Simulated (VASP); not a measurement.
# Density of states of TaN

TaN (space group Fm3̄m, No. 225), a = 4.404 Å. An r²SCAN calculation by VASP (15 × 15 × 15 k-points). The cell was relaxed with r²SCAN. Zero is the Fermi level.

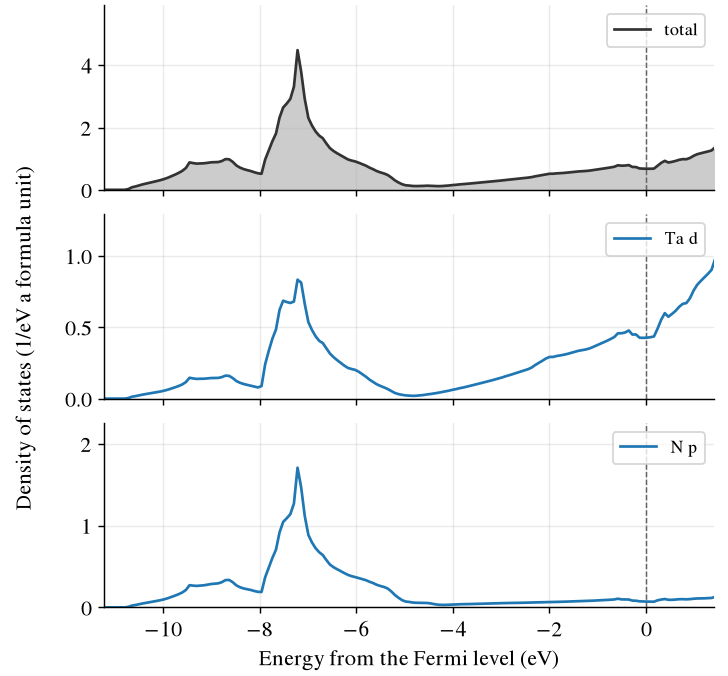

The density of states at the Fermi level is 0.68 per eV and formula unit; within 0.3 eV of it the states are mostly Ta d (about 65 %). The filled states reach without a break from zero down to about −10.7 eV and hold 8 electrons a formula unit. The uppermost eV alone is mostly Ta d (about 60 %). The run's other 8 electrons a formula unit lie deeper. Shares are parts of the total, and like the curves by orbital they count only what lies inside spheres round the atoms. Spin–orbit coupling is left out; with Ta in the crystal it would split and shift some of these bands.

Run time: 55 s on 2 MPI ranks of Intel Xeon Platinum 8488C (Sapphire Rapids), shared host (VASP, SCF and DOS, r2SCAN, TaN, 2 atoms, k-mesh 15×15×15, cutoff 520 eV).
